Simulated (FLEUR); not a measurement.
**A series of single points on Ag**

System: Ag (1 atom in the cell).
Method: Kohn-Sham DFT of a periodic cell, SCAN, all-electron, no spin polarisation (FLEUR MaX-R8.1 (later development tree)).

The 5 runs differ only in the geometry, by an even scaling of the cell at fixed fractional positions. The structure derives from an entry of the Crystallography Open Database.

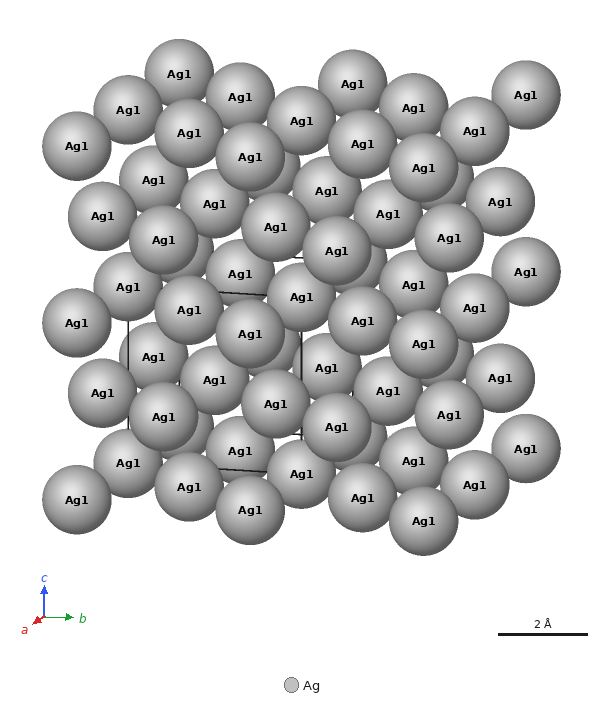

Figure 1. The structure of run 3 (spheres-only view of the cell 4 times as large as that of the calculation, set on its symmetry axes, repeated 2 × 2 × 2, seen slightly off an axis; atoms are numbered from 1 in the order of the input).

**Input of run 3**
```
<?xml version="1.0" encoding="UTF-8" standalone="no"?>
<fleurInput fleurInputVersion="0.39">
   <comment>
      Ag                                                                                                  
   </comment>
   <calculationSetup>
      <cutoffs Kmax="4.1" Gmax="12.7" GmaxXC="12.7" numbands="0"/>
      <scfLoop itmax="60" minDistance="0.00001" maxIterBroyd="15" imix="Anderson" alpha="0.05" precondParam="0.0" spinf="2.0" sdNocoIR="T"/>
      <coreElectrons ctail="F" frcor="F" kcrel="0" coretail_lmax="0"/>
      <xcFunctional name="LibXC" relativisticCorrections="F">
         <LibXCName exchange="mgga_x_scan" correlation="mgga_c_scan"/>
         <AuxGGA exchange="117" correlation="130"/>
      </xcFunctional>
      <magnetism jspins="1"/>
      <soc l_soc="F" theta="0.0" phi="0.0" spav="F"/>
      <expertModes spex="0" secvar="F"/>
      <geometryOptimization l_f="F" forcealpha="1.0" forcemix="BFGS" epsdisp="0.00001" epsforce="0.00001"/>
      <ldaU l_linMix="F" mixParam="0.05" spinf="1.0"/>
   </calculationSetup>
   <cell>
      <bzIntegration valenceElectrons="19.0" mode="hist" fermiSmearingEnergy="0.00183747">
         <kPointListSelection listName="default-1"/>
         <!-- k-points included here -->
         <xi:include xmlns:xi="http://www.w3.org/2001/XInclude" href="kpts.xml"> </xi:include>
      </bzIntegration>
      <!-- symmetry operations included here -->
      <xi:include xmlns:xi="http://www.w3.org/2001/XInclude" href="sym.xml"> </xi:include>
      <bulkLattice scale="1.0000000000">
         <bravaisMatrix>
            <row-1>    0.0000000000000000     3.8602380410266495     3.8602380410266495</row-1>
            <row-2>    3.8602380410266495     0.0000000000000000     3.8602380410266495</row-2>
            <row-3>    3.8602380410266495     3.8602380410266495     0.0000000000000000</row-3>
         </bravaisMatrix>
      </bulkLattice>
   </cell>
   <atomSpecies>
      <species name="Silver (Ag)" element="Ag" atomicNumber="47">
         <mtSphere radius="2.48" gridPoints="837" logIncrement="0.015"/>
         <atomicCutoffs lmax="10" lnonsphr="8"/>
         <electronConfig flipSpins="F">
            <coreConfig>(1s1/2) (2s1/2) (2p1/2) (2p3/2) (3s1/2) (3p1/2) (3p3/2) (3d3/2) (3d5/2)</coreConfig>
            <valenceConfig>(4s1/2) (4p1/2) (4p3/2) (5s1/2) (4d3/2) (4d5/2)</valenceConfig>
            <stateOccupation state="(5s1/2)" spinUp="0.500000" spinDown="0.500000"/>
         </electronConfig>
         <energyParameters s="5" p="5" d="4" f="4"/>
         <lo type="SCLO" l="0" n="4" eDeriv="0"/>
         <lo type="SCLO" l="1" n="4" eDeriv="0"/>
         <lo type="SCLO" l="1" n="4" eDeriv="1"/>
         <lo type="SCLO" l="2" n="4" eDeriv="2"/>
         <lo type="SCLO" l="3" n="4" eDeriv="2"/>
      </species>
   </atomSpecies>
   <atomGroups>
      <atomGroup species="Silver (Ag)">
         <relPos label="                   1">.0000000000 .0000000000 .0000000000</relPos>
         <force calculate="T" relaxXYZ="TTT"/>
      </atomGroup>
   </atomGroups>
   <output dos="F" band="F" slice="F">
      <checks vchk="F" cdinf="F"/>
      <bandDOS minEnergy="-.5*Htr" maxEnergy="0.5*Htr" sigma="0.015" storeEVData="T"/>
      <vacuumDOS vacdos="F" integ="F" star="F" nstars="0" locx1="0.0" locy1="0.0" locx2="0.0" locy2="0.0" nstm="0" tworkf="0.0"/>
      <unfoldingBand unfoldBand="F" supercellX="1" supercellY="1" supercellZ="1"/>
      <plotting iplot="0" polar="F">
         <plot TwoD="T" vec1="  1.0  0.0  0.0" vec2="  0.0  1.0  0.0" vec3="  0.0  0.0  1.0" zero="  0.0  0.0  0.0" file="plot"/>
      </plotting>
      <chargeDensitySlicing numkpt="0" minEigenval="0.0" maxEigenval="0.0" nnne="0" pallst="F"/>
      <specialOutput eonly="F"/>
      <moessbauerParams electricFieldGradient="T" isomerShift="T" coreHyperfine="T" valenceHyperfine="T"/>
      <magneticCircularDichroism mcd="F" energyLo="-10.0" energyUp="0.0"/>
   </output>
  <!-- We include the file relax.xml here to enable relaxations (see documentation) -->
  <xi:include xmlns:xi="http://www.w3.org/2001/XInclude" href="relax.xml"> <xi:fallback/> </xi:include>
</fleurInput>
```

Command:
```bash
inpgen -f crystal.txt -profile fastHighL; fleur_MPI
```

Run 4 has the same physical settings and fractional positions; its lattice vectors (Å) are:
```
   0.000000    2.069631    2.069631
   2.069631    0.000000    2.069631
   2.069631    2.069631    0.000000
```

**Results, with one run withheld**

```tsv
run	volume per atom (Å³)	free energy per atom, from the lowest run given (meV)
1	16.025	20.28
2	16.366	7.70
3	17.048	0.00
4	17.730	?
5	18.071	21.01
```

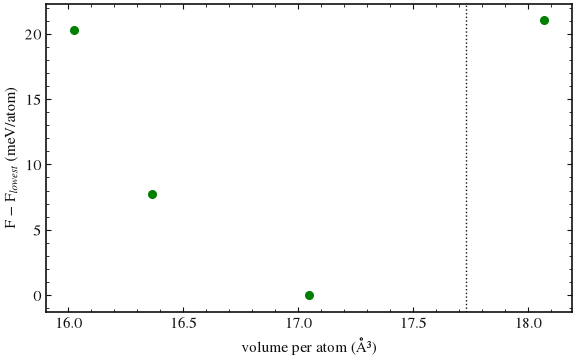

Figure 2. Free energy per atom of the runs given; the dotted line marks run 4.

Estimate the energy of run 4 from the others.

A quadratic polynomial in V^(−2/3) (the Birch–Murnaghan form), fitted to the 4 runs given, misses them by at most 0.26 meV per atom. With x = V^(−2/3) − 0.15216 Å⁻², it reads F = 0.15579 + 935.41 x + 5.6777e+05 x² (meV per atom). At run 4 it gives 10.10 meV per atom, and the run itself gives 10.46. The fit has its minimum at 16.986 Å³ per atom, where V d²F/dV² gives 109 GPa: the bulk modulus at this level, since symmetry fixes the shape and the positions.

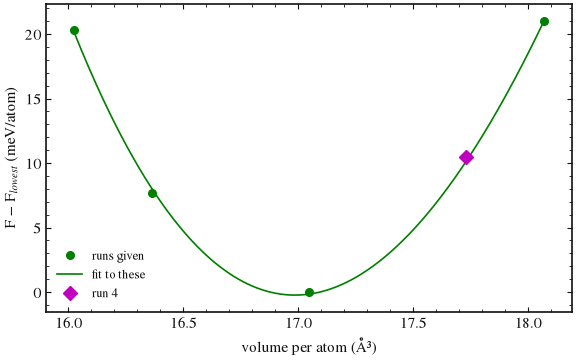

Figure 3. The fit and the withheld run.

**End of the output (run 4)**
```
[...]
The functional 'Perdew, Burke & Ernzerhof' is a correlation functional, it belongs to the 'GGA' family and is defined in the reference(s):
[1] J. P. Perdew, K. Burke, and M. Ernzerhof.,  Phys. Rev. Lett. 77, 3865 (1996)
[2] J. P. Perdew, K. Burke, and M. Ernzerhof.,  Phys. Rev. Lett. 78, 1396 (1997)
 Using same functional for VXC and EXC

 Iteration:    11   Distance:       0.00079205 me/bohr^3
The functional 'Hammer, Hansen, and Norskov' is an exchange functional, it belongs to the 'GGA' family and is defined in the reference(s):
[1] B. Hammer, L. B. Hansen, and J. K. Nørskov.,  Phys. Rev. B 59, 7413 (1999)
The functional 'Perdew, Burke & Ernzerhof' is a correlation functional, it belongs to the 'GGA' family and is defined in the reference(s):
[1] J. P. Perdew, K. Burke, and M. Ernzerhof.,  Phys. Rev. Lett. 77, 3865 (1996)
[2] J. P. Perdew, K. Burke, and M. Ernzerhof.,  Phys. Rev. Lett. 78, 1396 (1997)
 Using same functional for VXC and EXC

 Iteration:    12   Distance:       0.00022188 me/bohr^3
The functional 'Hammer, Hansen, and Norskov' is an exchange functional, it belongs to the 'GGA' family and is defined in the reference(s):
[1] B. Hammer, L. B. Hansen, and J. K. Nørskov.,  Phys. Rev. B 59, 7413 (1999)
The functional 'Perdew, Burke & Ernzerhof' is a correlation functional, it belongs to the 'GGA' family and is defined in the reference(s):
[1] J. P. Perdew, K. Burke, and M. Ernzerhof.,  Phys. Rev. Lett. 77, 3865 (1996)
[2] J. P. Perdew, K. Burke, and M. Ernzerhof.,  Phys. Rev. Lett. 78, 1396 (1997)
 Using same functional for VXC and EXC

 Iteration:    13   Distance:       0.00020622 me/bohr^3
The functional 'Hammer, Hansen, and Norskov' is an exchange functional, it belongs to the 'GGA' family and is defined in the reference(s):
[1] B. Hammer, L. B. Hansen, and J. K. Nørskov.,  Phys. Rev. B 59, 7413 (1999)
The functional 'Perdew, Burke & Ernzerhof' is a correlation functional, it belongs to the 'GGA' family and is defined in the reference(s):
[1] J. P. Perdew, K. Burke, and M. Ernzerhof.,  Phys. Rev. Lett. 77, 3865 (1996)
[2] J. P. Perdew, K. Burke, and M. Ernzerhof.,  Phys. Rev. Lett. 78, 1396 (1997)
 Using same functional for VXC and EXC

 Iteration:    14   Distance:       0.00000617 me/bohr^3

 ********************************************************************
 Run finished successfully
 Stop message:
   all done
 ********************************************************************
```

Cost: 5 timed runs behind this (SCAN equation of state) needed 13 to 14 s of wall time each (median 14 s), on one thread of Arm Neoverse V2. The hosts were shared with other jobs.
